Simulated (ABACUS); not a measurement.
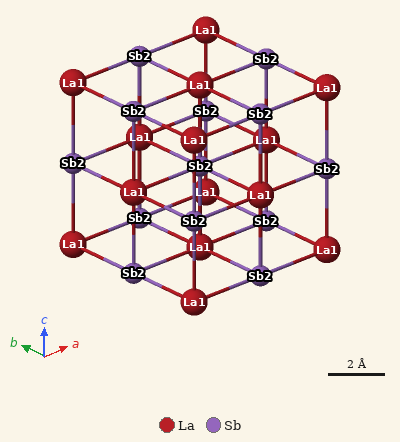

The structure as given in the input (ball-and-stick view of the cell 4 times as large as that of the calculation, set on its symmetry axes, seen at an oblique angle; atoms are numbered from 1 in the order of the input). An atom can appear more than once, as a periodic image. Near neighbours in the periodic cell (some may lie outside the picture): La has 6 Sb at 3.25 Å; Sb has 6 La at 3.25 Å.

# LaSb: band-structure run (part 1 of 2)

LaSb (2 atoms in the cell), computed with Kohn-Sham DFT of a periodic cell, PBEsol, SG15 ONCV 1.2 PBE, no spin polarisation (ABACUS 3.10.1).

The structure derives from an entry of the Crystallography Open Database.

**Log**
```
ABACUS v3.10.1

               Atomic-orbital Based Ab-initio Computation at UStc

 ------------------------------------------------------------------------------------

 READING GENERAL INFORMATION
                           global_out_dir = OUT.LaSb/
                           global_in_card = INPUT
                               pseudo_dir = ./
                              orbital_dir =
                                    DSIZE = 4
                                    GSIZE = 1

 READING UNITCELL INFORMATION
                                    ntype = 2
                  lattice constant (Bohr) = 1.88973
              lattice constant (Angstrom) = 1

 READING ATOM TYPE 1
                               atom label = La
                      L=0, number of zeta = 1
                      L=1, number of zeta = 1
                      L=2, number of zeta = 1
             number of atom for this type = 1

 READING ATOM TYPE 2
                               atom label = Sb
                      L=0, number of zeta = 1
                      L=1, number of zeta = 1
                      L=2, number of zeta = 1
             number of atom for this type = 1

                        TOTAL ATOM NUMBER = 2
DIRECT COORDINATES
    atom                   x                   y                   z     mag                  vx                  vy                  vz
taud_La1            0.0000000000        0.0000000000        0.0000000000  0.0000        0.0000000000        0.0000000000        0.0000000000
taud_Sb1            0.5000000000        0.5000000000        0.5000000000  0.0000        0.0000000000        0.0000000000        0.0000000000

                          Volume (Bohr^3) = 461.18
                             Volume (A^3) = 68.3398

 Lattice vectors: (Cartesian coordinate: in unit of a_0)
                   +0              +3.245              +3.245
               +3.245                  +0              +3.245
               +3.245              +3.245                  +0
 Reciprocal vectors: (Cartesian coordinate: in unit of 2 pi/a_0)
            -0.154083           +0.154083           +0.154083
            +0.154083           -0.154083           +0.154083
            +0.154083           +0.154083           -0.154083
 The esolver type has been set to : ksdft_pw

                PAO radial cut off (Bohr) = 7

 Read in pseudopotential file is La_ONCV_PBE-1.2.upf
                     pseudopotential type = NC
          exchange-correlation functional = PBE
                 nonlocal core correction = 0
                        valence electrons = 11
                                     lmax = 3
                           number of zeta = 0
                     number of projectors = 8
                           L of projector = 0
                           L of projector = 0
                           L of projector = 1
                           L of projector = 1
                           L of projector = 2
                           L of projector = 2
                           L of projector = 3
                           L of projector = 3
 XC functional updated to : pbesol
          exchange-correlation functional = PBESOL
                PAO radial cut off (Bohr) = 7

 Read in pseudopotential file is Sb_ONCV_PBE-1.2.upf
                     pseudopotential type = NC
          exchange-correlation functional = PBE
                 nonlocal core correction = 0
                        valence electrons = 15
                                     lmax = 2
                           number of zeta = 0
                     number of projectors = 6
                           L of projector = 0
                           L of projector = 0
                           L of projector = 1
                           L of projector = 1
                           L of projector = 2
                           L of projector = 2
 XC functional updated to : pbesol
          exchange-correlation functional = PBESOL
     initial pseudo atomic orbital number = 0

 SETUP THE ELECTRONS NUMBER
            electron number of element La = 11
      total electron number of element La = 11
            electron number of element Sb = 15
      total electron number of element Sb = 15
            AUTOSET number of electrons:  = 26
                           occupied bands = 13
                                   NBANDS = 23
                                   NLOCAL = 18

%%%%%%%%%%%%%%%%%%%%%%%%%%%%%%%%%%%%%%%%%%%%%%%%%%%%%%%%%%%%%%%%%%%%%%%%%%%%%%%%%%%%%%%%%%%%%%%%%%%%%%%%%%
 Warning: the number of valence electrons in pseudopotential > 3 for La: [Xe] 5d1 6s2
 Warning: the number of valence electrons in pseudopotential > 5 for Sb: [Kr] 4d10 5s2 5p3
 Pseudopotentials with additional electrons can yield (more) accurate outcomes, but may be less efficient.
 If you're confident that your chosen pseudopotential is appropriate, you can safely ignore this warning.
%%%%%%%%%%%%%%%%%%%%%%%%%%%%%%%%%%%%%%%%%%%%%%%%%%%%%%%%%%%%%%%%%%%%%%%%%%%%%%%%%%%%%%%%%%%%%%%%%%%%%%%%%%

 SETUP THE PLANE WAVE BASIS
 energy cutoff for charge/potential (unit:Ry) = 444
            fft grid for charge/potential = [ 60, 60, 60 ]
                        fft grid division = [ 1, 1, 1 ]
        big fft grid for charge/potential = [ 60, 60, 60 ]
                                     nbxx = 216000
                                     nrxx = 216000

 SETUP PLANE WAVES FOR CHARGE/POTENTIAL
                    number of plane waves = 72929
                         number of sticks = 2299

 PARALLEL PW FOR CHARGE/POTENTIAL
     PROC   COLUMNS(POT)             PW
        1           2299          72929
 --------------- sum -------------------
        1           2299          72929
                            number of |g| = 567
                                  max |g| = 40.1471
                                  min |g| = 0

----------- Double Check Mixing Parameters Begin ------------
mixing_type: broyden
mixing_beta: 0.7
mixing_gg0: 1
mixing_gg0_min: 0.1
mixing_ndim: 8
----------- Double Check Mixing Parameters End ------------

 LATTICE VECTORS: (CARTESIAN COORDINATE: IN UNIT OF A0)
                   +0              +3.245              +3.245
               +3.245                  +0              +3.245
               +3.245              +3.245                  +0
                       right hand lattice = 1
                                   NORM_A = 4.58912
                                   NORM_B = 4.58912
                                   NORM_C = 4.58912
                           ALPHA (DEGREE) = 60
                           BETA  (DEGREE) = 60
                           GAMMA (DEGREE) = 60

 The lattice vectors have been changed (STRU_SIMPLE.cif)

(for optimal symmetric configuration:)
                             BRAVAIS TYPE = 3
                     BRAVAIS LATTICE NAME = 03. Cubic F (face-centered)
                                    ibrav = 3
                                    IBRAV = 3
                                  BRAVAIS = FACE CENTERED CUBIC
                       LATTICE CONSTANT A = 6.49
Original cell was already a primitive cell.
                        ROTATION MATRICES = 48
              PURE POINT GROUP OPERATIONS = 48
                   SPACE GROUP OPERATIONS = 48
                              POINT GROUP = O_h
               POINT GROUP IN SPACE GROUP = O_h

 SETUP K-POINTS
                                    nspin = 1
                   Input type of k points = Monkhorst-Pack(Gamma)
                                   nkstot = 216
                       right hand lattice = 1
(for reciprocal lattice: )
                             BRAVAIS TYPE = 2
                     BRAVAIS LATTICE NAME = 02. Cubic I (body-centered)
                                    ibrav = 2
                       right hand lattice = 1
(for k-lattice: )
                             BRAVAIS TYPE = 2
                     BRAVAIS LATTICE NAME = 02. Cubic I (body-centered)
                                    ibrav = 2
                       right hand lattice = 1
                        ROTATION MATRICES = 48
                               nkstot_ibz = 16
K-POINTS REDUCTION ACCORDING TO SYMMETRY
     IBZ    DIRECT_X    DIRECT_Y    DIRECT_Z  WEIGHT  ibz2bz
       1  0.00000000  0.00000000  0.00000000  0.0046       0
       2  0.16666667  0.16666667  0.16666667  0.0370       1
       3  0.33333333  0.33333333  0.33333333  0.0370       2
       4  0.50000000  0.50000000  0.50000000  0.0185       3
       5  0.16666667  0.16666667  0.00000000  0.0278       7
       6  0.33333333  0.33333333  0.16666667  0.1111       8
       7  0.50000000  0.50000000  0.33333333  0.1111       9
       8  0.50000000  0.33333333  0.33333333  0.1111      10
       9  0.33333333  0.16666667  0.16666667  0.0556      11
      10  0.33333333  0.33333333  0.00000000  0.0278      14
      11  0.50000000  0.50000000  0.16666667  0.1111      15
      12 -0.33333333  0.33333333  0.33333333  0.0556      16
      13  0.50000000  0.50000000  0.00000000  0.0139      21
      14  0.50000000  0.33333333  0.16666667  0.1111      51
      15  0.50000000  0.33333333 -0.33333333  0.1111      52
      16  0.50000000  0.33333333 -0.16666667  0.0556      58

                               nkstot now = 16
[... K-POINTS DIRECT COORDINATES: 16 rows ...]

           k-point number in this process = 4
       minimum distributed K point number = 4
[... stars of the k points ...]

[... K-POINTS CARTESIAN COORDINATES: 4 rows ...]

[... K-POINTS DIRECT COORDINATES: 4 rows ...]

 SETUP PLANE WAVES FOR WAVE FUNCTIONS
     energy cutoff for wavefunc (unit:Ry) = 111
              fft grid for wave functions = [ 60, 60, 60 ]
                    number of plane waves = 10369
                         number of sticks = 637

 PARALLEL PW FOR WAVE FUNCTIONS
     PROC   COLUMNS(POT)             PW
        1            637          10369
 --------------- sum -------------------
        1            637          10369

 SETUP NONLOCAL PSEUDOPOTENTIALS IN PLANE WAVE BASIS
 La non-local projectors:
 projector 1 L=0
 projector 2 L=0
 projector 3 L=1
 projector 4 L=1
 projector 5 L=2
 projector 6 L=2
 projector 7 L=3
 projector 8 L=3
 Sb non-local projectors:
 projector 1 L=0
 projector 2 L=0
 projector 3 L=1
 projector 4 L=1
 projector 5 L=2
 projector 6 L=2
      TOTAL NUMBER OF NONLOCAL PROJECTORS = 50

 Init Non-Local PseudoPotential table :
 Init Non-Local-Pseudopotential done.

                                     npwx = 9185

 -------------------------------------------
 SELF-CONSISTENT
 -------------------------------------------
                                 init_chg = atomic

 PW ALGORITHM --------------- ION=   1  ELEC=   1--------------------------------

 Notice: Threshold on eigenvalues was too large.
 hsover_error=0.26 > DRHO=0.233582
 Origin diag ethr = 0.01
 New diag ethr = 0.000898393

 Density error is 0.229604448583
                          Error Threshold = 0.00089839310457
----------------------------------------------------------
     Energy           Rydberg                 eV
----------------------------------------------------------
 E_KohnSham     -204.8373862438      -2786.9556163424
 E_Harris       -204.4433225009      -2781.5941040644
 E_Fermi        0.7755304790         10.5516334869
```

Hardware: 4 MPI ranks of Intel Xeon Platinum 8175M (Skylake/Cascade Lake). The command was `OMP_NUM_THREADS=1 mpirun -np 4 abacus > log`.
